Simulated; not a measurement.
**HfO₂: single-point calculation**

- system: HfO₂ (P2₁/c, 12 atoms in the cell)
- method: DFT PBE, scalar-relativistic, plane waves, PAW, no spin polarisation

The structure derives from an entry of the Crystallography Open Database. Figures and captions count atoms from 1; the log counts them from 0 in places.

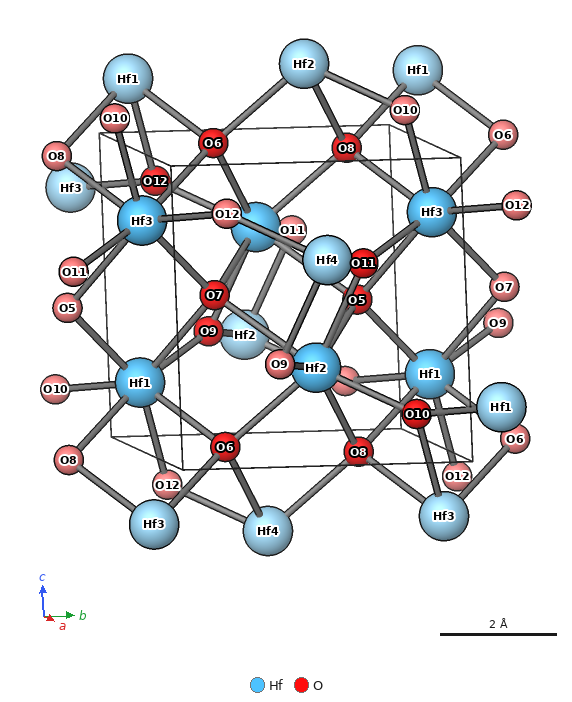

**Figure 1.** The structure as given in the input (ball-and-stick view of the cell of the calculation, seen slightly off an axis; neighbours outside the cell are drawn fainter; atoms are numbered from 1 in the order of the input). An atom can appear more than once, as a periodic image.

Input:
```yaml
crystal:
  lattice:
    - [5.118, 0.0, 0.0]
    - [0.0, 5.1857, 0.0]
    - [-0.85866, 0.0, 5.21387]
  atoms:
    - { symbol: Hf, position: [0.2755, 0.0397, 0.208] }
    - { symbol: Hf, position: [0.7245, 0.5397, 0.292] }
    - { symbol: Hf, position: [0.7245, 0.9603, 0.792] }
    - { symbol: Hf, position: [0.2755, 0.4603, 0.708] }
    - { symbol: O, position: [0.4487, 0.7581, 0.4801] }
    - { symbol: O, position: [0.5513, 0.2581, 0.0199] }
    - { symbol: O, position: [0.5513, 0.2419, 0.5199] }
    - { symbol: O, position: [0.4487, 0.7419, 0.9801] }
    - { symbol: O, position: [0.0742, 0.3316, 0.3467] }
    - { symbol: O, position: [0.9258, 0.8316, 0.1533] }
    - { symbol: O, position: [0.9258, 0.6684, 0.6533] }
    - { symbol: O, position: [0.0742, 0.1684, 0.8467] }
basis:
  ecutwfc: 420
kpoints:
  mp_grid: { grid: [4, 4, 4] }
hamiltonian:
  xc: pbe
scf:
  occupations: { method: gaussian, width: 0.1 }
output:
  forces: true
  stress: true
  eigenvalues: true
```

Hardware: 2 threads of Arm Neoverse V1, 24 GiB of memory available, shared host.

Launched with:
```bash
dft run input.yaml --threads 2 --pin off --max-ram 5120MiB --backend cpu --events-out ev --progress --plain --runs-dir out
```

Log:
```
Engine: dft, aarch64-unknown-linux-gnu
Pseudopotentials: kind: paw
Pseudopotential: Hf, paw, valence charge 26, recommended cutoff 420 eV (normal), Hf.paw
Pseudopotential: O, paw, valence charge 6, recommended cutoff 420 eV (normal), O.paw
Functional definition: PBE
  parameter kappa = 0.804
  parameter beta = 0.06672455060314922
  exchange = pbe_x(kappa = kappa, mu = beta*pi^2/3)
  correlation = pbe_c(beta = beta)
Crystal: 12 atoms, lattice volume = 138.378 Å³
Basis set: ecut = 420 eV, 2699 PW (Γ), exchange–correlation on 72×72×72 points (8 copies of the dense FFT grid, shifted against one another)
Bands: 92, of which v1, the nominal top of the filled ones, is band 76 counted from 1 (75 counted from 0)
Symmetry: 4 space group operations
Space group: P21/c (ITA 14), of the structure as read, at distance tolerance 5.2e-5 Å
k-points: 30 of 64
Non-local potential: Hf, projectors of the file, l = 0: 3, l = 1: 2, l = 2: 2, l = 3: 3
Non-local potential: O, projectors of the file, l = 0: 2, l = 1: 2, l = 2: 1
PAW form: soft (Blöchl's): semilocal exchange-correlation on the pseudo side does not see the compensation charge
PAW one-centre angular grid: Hf, 590 points (default); XC on 64 Gauss nodes
PAW one-centre angular grid: O, 110 points (default); XC on 64 Gauss nodes
Initial density: superposition of atomic densities (neutral atoms: chi_scale 0, normalization atom), corrected by the library's trained network
Initial wavefunctions: pseudopotential atomic-orbital guess
Functional: x = pbe(κ = 0.804, μ = 0.2195149727645171), c = pbe(β = 0.06672455060314922)
SCF iter   1: F=—  HF=-67446.629240 eV  |F-HF|=—  |Δ(HF+E_count)|=         —  Δρ=2.98e-3  dr2=5.21e-3  ethr=1.77e-3  ⟨swp⟩=5.0  Hψ=8702  notcnv=0  defer=10
preconditioner: auto → Resta (q_TF=auto, 2.771 Å⁻¹)  ε∞=5.3  [insulator: Δε(μ)=4.167 eV  Ē_g=18.204 eV  σ=0.100 eV  W_gap=1.00  n_scr=52 (ndim 8)  ℏωp=37.9 eV  f_vac=0.076  D(μ)=0.00/eV (n_scr^D=0)  ε∞_Penn≈5.3]
SCF iter   2: F=—  HF=-67446.630509 eV  |F-HF|=—  |Δ(HF+E_count)|=   1.27e-3  Δρ=1.51e-3  dr2=1.08e-3  ethr=3.43e-6  ⟨swp⟩=2.0  Hψ=5105  notcnv=0  defer=10
SCF iter   3: F=—  HF=-67446.631252 eV  |F-HF|=—  |Δ(HF+E_count)|=   7.43e-4  Δρ=5.63e-4  dr2=2.60e-4  ethr=7.10e-7  ⟨swp⟩=2.0  Hψ=4143  notcnv=0
automatic band count: iteration 3 solves 88 bands in place of 92: the levels show a gap, and the empty bands left out lie too high to hold charge; the band table lists the bands solved (type scf.n_extra_bands for more)
SCF iter   4: F=—  HF=-67446.631395 eV  |F-HF|=—  |Δ(HF+E_count)|=   1.42e-4  Δρ=1.07e-4  dr2=1.47e-5  ethr=1.71e-7  ⟨swp⟩=2.0  Hψ=4257  notcnv=0
SCF iter   5: F=—  HF=-67446.631376 eV  |F-HF|=—  |Δ(HF+E_count)|=   1.88e-5  Δρ=4.70e-5  dr2=3.16e-6  ethr=9.69e-9  ⟨swp⟩=2.0  Hψ=4317  notcnv=0
SCF iter   6: F=—  HF=-67446.631376 eV  |F-HF|=—  |Δ(HF+E_count)|=   5.72e-7  Δρ=2.02e-5  dr2=4.50e-7  ethr=2.08e-9  ⟨swp⟩=2.0  Hψ=4257  notcnv=0
SCF iter   7: F=-67446.631377 eV  HF=-67446.631376 eV  |F-HF|=6.86e-8  |Δ(HF+E_count)|=   9.11e-8  Δρ=6.87e-6  dr2=6.73e-8  ethr=6.58e-11  ⟨swp⟩=8.9  Hψ=12055  notcnv=0
SCF 1 converged in 7 iterations: F = -67446.631377 eV  dr2 = 6.73e-8
  greatest PAW one-centre occupation: 0.999 electrons in one spin orbital (limit 2), on the Hf atom at site 3 (counted from 0), in its partial waves of l = 0
SCF converged after 7 iterations
Free energy (F): -67446.631377 eV
Harris-Foulkes:  -67446.631376 eV  (|F-HF|=6.86e-8)
Internal energy: -67446.631377 eV  (E = F + TS)
E sigma→0 (E₀):  -67446.631377 eV
Fermi energy:    16.198167 eV
--- Per-component energies (eV) ---
  E_band       = 13.380052
  E_kinetic    = 3092.445439
  E_local      = -24595.732165  (includes V_loc(G=0)·N_el)
  E_nonlocal   = -4587.061889
  E_hartree    = 11256.356727
  E_xc         = -1792.282387
  E_vxc        = -1820.680464  (∫ρ·V_xc dr)
  E_paw        = -28975.018597  (= ΣΔE_a)
  E_vpaw       = 5411.703305  (= ΣTr[D̂ρ^β])
  E_aug_tail   = 0.019878  (compensation charges beyond the density's cutoff)
  E_ewald      = -21845.358384
  E_smearing   = -0.000000  (= −TS)
  E_closure    = 0.000000  (closes the sum)
  Σ components = -67446.631377   (vs F -67446.631377, Δ=0.00e0)
--- Forces (eV/Å), atoms counted from 1 ---
  atom   1  Hf     0.20599823    -0.00578458     0.09202858
  atom   2  Hf    -0.20599823    -0.00578458    -0.09202858
  atom   3  Hf    -0.20599823     0.00578458    -0.09202858
  atom   4  Hf     0.20599823     0.00578458     0.09202858
  atom   5  O     -0.15326988    -0.03071301    -0.07361949
  atom   6  O      0.15326988    -0.03071301     0.07361949
  atom   7  O      0.15326988     0.03071301     0.07361949
  atom   8  O     -0.15326988     0.03071301    -0.07361949
  atom   9  O     -0.41509321     0.18316571    -0.16175744
  atom  10  O      0.41509321     0.18316571     0.16175744
  atom  11  O      0.41509321    -0.18316571     0.16175744
  atom  12  O     -0.41509321    -0.18316571    -0.16175744
  max |Σ_I F_I| component: 5.55e-17 eV/Å
--- Stress (GPa, compression-positive) ---
        5.843458      -0.000000       0.468666
       -0.000000       5.225480      -0.000000
        0.468665      -0.000000       6.528142
  P = ⅓ Tr σ = 5.8657 GPa (58.657 kbar)
--- Band table (eV; the first three rows and the last of 30) ---
  k-point 0: bands = ["-46.1781", "-46.1586", "-46.1550", "-46.1544", "-15.2822", "-15.2535", "-15.2273", "-15.0328", "-14.9678", "-14.9264", "-14.9064", "-14.8684", "-14.8360", "-14.8317", "-14.7783", "-14.7252", "-3.9472", "-2.6129", "-2.4519", "-2.4502", "-1.9634", "-1.9470", "-1.8434", "-1.7196", "3.9415", "3.9515", "3.9517", "3.9526", "3.9580", "3.9636", "3.9683", "3.9688", "3.9726", "3.9730", "3.9752", "3.9792", "3.9799", "3.9813", "3.9858", "3.9901", "3.9932", "3.9947", "3.9959", "3.9984", "4.0019", "4.0095", "4.0117", "4.0219", "4.0305", "4.0421", "4.0524", "4.0913", "8.6750", "8.7713", "9.3000", "9.4940", "9.6006", "9.9490", "10.7730", "11.0512", "11.1870", "11.3689", "11.4506", "11.5622", "12.1576", "12.2500", "12.3218", "12.3226", "12.5534", "13.0104", "13.0895", "13.1350", "13.6273", "13.6436", "13.9810", "14.1213", "18.7054", "19.2715", "19.4465", "19.6675", "19.8377", "20.0783", "20.3652", "20.5106", "20.7557", "20.8441", "21.4545", "21.4868"]
  k-point 1: bands = ["-46.1751", "-46.1609", "-46.1551", "-46.1550", "-15.2414", "-15.1992", "-15.1927", "-15.0703", "-15.0095", "-14.9081", "-14.9072", "-14.8932", "-14.8412", "-14.8216", "-14.7880", "-14.7804", "-3.7073", "-2.5577", "-2.5449", "-2.4329", "-2.0716", "-1.9659", "-1.9316", "-1.7662", "3.9397", "3.9448", "3.9539", "3.9552", "3.9558", "3.9639", "3.9688", "3.9708", "3.9719", "3.9743", "3.9751", "3.9784", "3.9797", "3.9835", "3.9853", "3.9879", "3.9910", "3.9943", "3.9960", "4.0017", "4.0056", "4.0060", "4.0190", "4.0199", "4.0298", "4.0405", "4.0479", "4.0767", "8.8622", "9.0885", "9.5828", "9.6565", "9.8930", "10.1185", "10.5026", "10.8289", "10.8509", "11.3200", "11.5318", "11.6372", "11.8707", "12.1713", "12.1797", "12.4439", "12.6568", "12.7266", "12.8602", "13.2420", "13.3521", "13.5689", "13.8026", "13.9106", "18.7943", "19.1417", "19.2697", "19.7014", "20.1252", "20.1707", "20.6751", "20.7800", "20.9807", "21.0131", "21.1675", "21.5484"]
  k-point 2: bands = ["-46.1678", "-46.1678", "-46.1552", "-46.1552", "-15.1446", "-15.1446", "-15.1320", "-15.1320", "-15.0267", "-15.0267", "-14.8744", "-14.8744", "-14.8501", "-14.8501", "-14.8069", "-14.8069", "-3.1183", "-3.1183", "-2.4226", "-2.4226", "-2.0584", "-2.0584", "-1.9105", "-1.9105", "3.9389", "3.9389", "3.9554", "3.9554", "3.9618", "3.9618", "3.9691", "3.9691", "3.9707", "3.9707", "3.9769", "3.9769", "3.9829", "3.9829", "3.9863", "3.9863", "3.9910", "3.9910", "3.9959", "3.9959", "4.0108", "4.0108", "4.0289", "4.0289", "4.0347", "4.0347", "4.0460", "4.0460", "9.3825", "9.3825", "9.8923", "9.8923", "10.0106", "10.0106", "10.5822", "10.5822", "10.9967", "10.9967", "11.3460", "11.3460", "11.8076", "11.8076", "12.2430", "12.2430", "12.6036", "12.6036", "13.1345", "13.1345", "13.3362", "13.3362", "13.6546", "13.6546", "18.9531", "18.9531", "19.3950", "19.3950", "20.3223", "20.3223", "20.9180", "20.9180", "20.9759", "20.9759", "21.7984", "21.7984"]
  k-point 29: bands = ["-46.1645", "-46.1645", "-46.1585", "-46.1585", "-15.2613", "-15.2613", "-15.2296", "-15.2296", "-14.8978", "-14.8978", "-14.8363", "-14.8363", "-14.8326", "-14.8326", "-14.7695", "-14.7695", "-3.0685", "-3.0685", "-2.7387", "-2.7387", "-1.8748", "-1.8748", "-1.8154", "-1.8154", "3.9481", "3.9481", "3.9548", "3.9548", "3.9638", "3.9638", "3.9646", "3.9646", "3.9779", "3.9779", "3.9785", "3.9785", "3.9819", "3.9819", "3.9891", "3.9891", "3.9911", "3.9911", "3.9915", "3.9915", "4.0042", "4.0042", "4.0174", "4.0174", "4.0313", "4.0313", "4.0495", "4.0495", "9.6069", "9.6069", "9.8796", "9.8796", "10.2114", "10.2114", "10.5830", "10.5830", "11.3381", "11.3381", "11.4579", "11.4579", "11.7970", "11.7970", "11.8890", "11.8890", "12.6066", "12.6066", "12.9334", "12.9334", "13.1185", "13.1185", "13.4101", "13.4101", "18.7628", "18.7628", "19.4657", "19.4657", "19.8508", "19.8508", "20.2530", "20.2530", "21.1292", "21.1292", "21.2420", "21.2420"]
```

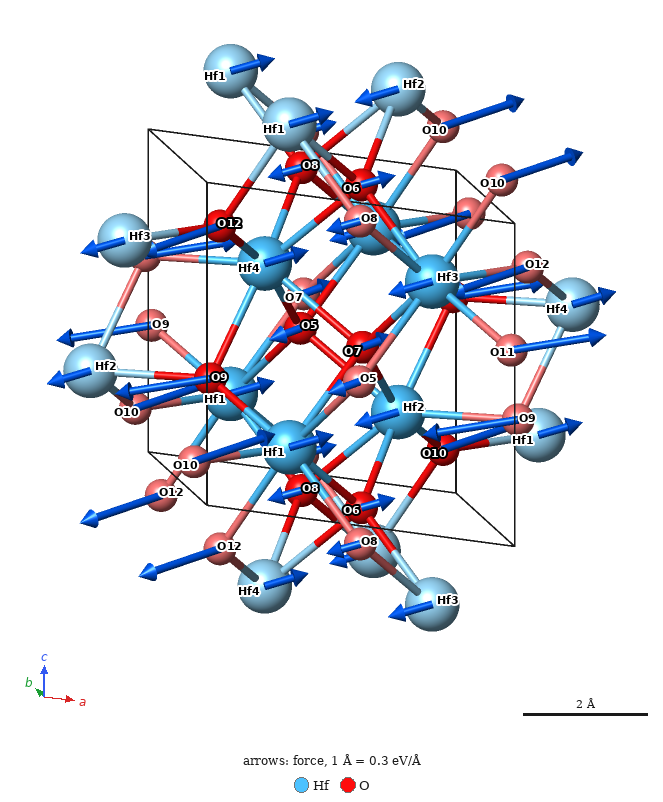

**Figure 2.** Forces on the atoms as blue arrows (ball-and-stick view of the cell of the calculation, seen slightly off an axis; neighbours outside the cell are drawn fainter; atoms are numbered from 1 in the order of the input). The largest act on O9, O10, O11, O12 (0.48 eV/Å); all 4 Hf atoms (0.23 eV/Å); O5, O6, O7, O8 (0.17 eV/Å). The geometry is not a stationary point of this energy.

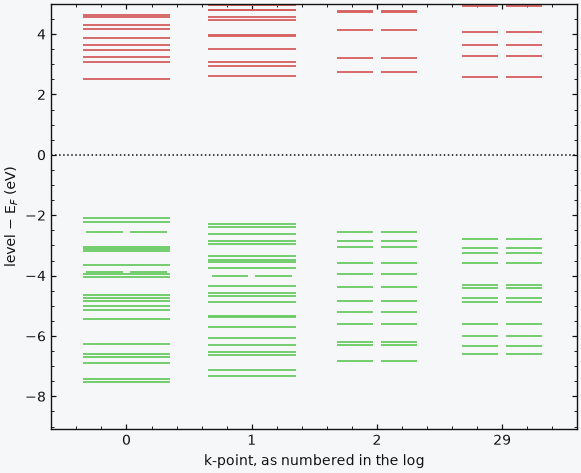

**Figure 3.** Kohn–Sham levels near the Fermi level (dotted) at the few k-points that the log prints; levels within 0.02 eV of each other stand side by side. Among these points the highest filled and lowest empty levels are 4.58 eV apart; the gap on the full mesh, 4.15 eV, has an edge at a point that isn't printed.

Results in brief:

```json
{"quantity": "outcome", "value": "converged"}
{"quantity": "space group (tolerance 0.01 Å)", "value": "P2₁/c (14)"}
{"quantity": "electrons treated", "value": "152"}
{"quantity": "free energy", "value": "−67446.6314 eV"}
{"quantity": "Fermi energy", "value": "16.198 eV"}
{"quantity": "gap on the k-point mesh", "value": "4.15 eV"}
{"quantity": "pressure", "value": "5.87 GPa"}
{"quantity": "largest force (length of the vector)", "value": "0.482 eV/Å"}
{"quantity": "wall time", "value": "12 s (CPU time 23 s)"}
{"quantity": "peak memory", "value": "0.61 GiB"}
```

Spin–orbit coupling is left out, which matters for Hf. The cell is under a pressure of 5.9 GPa at this level, so it is not at its equilibrium volume.
